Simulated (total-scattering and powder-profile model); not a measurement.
# Lines and peaks in the powder pattern of As₂S₃

Orpiment (As₂S₃) in the monoclinic space group P2₁/c; a = 4.256 Å, b = 9.577 Å, c = 12.191 Å and β = 109.8°. The scan is simulated, not measured: kinematic lines for Cu Kα₁ and Kα₂ radiation, an instrument's peak width, a background and counting noise; each point is the mean of four steps.

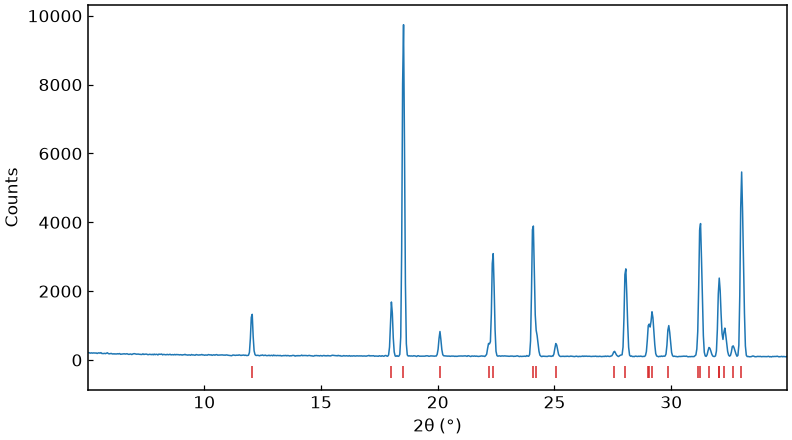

The ticks mark the lines that reach 0.4 % of the strongest. Of the 22 that reach 3 % of the strongest, 17 form maxima of their own and five merge with neighbours. The highest peak, at 18.52°, is (020) with d = 4.788 Å. Kα₂ sets a second peak of half the height beside each line, 0.08° higher for (114̄) at 33.0°, where a line is 0.10° wide, so that the two merge.
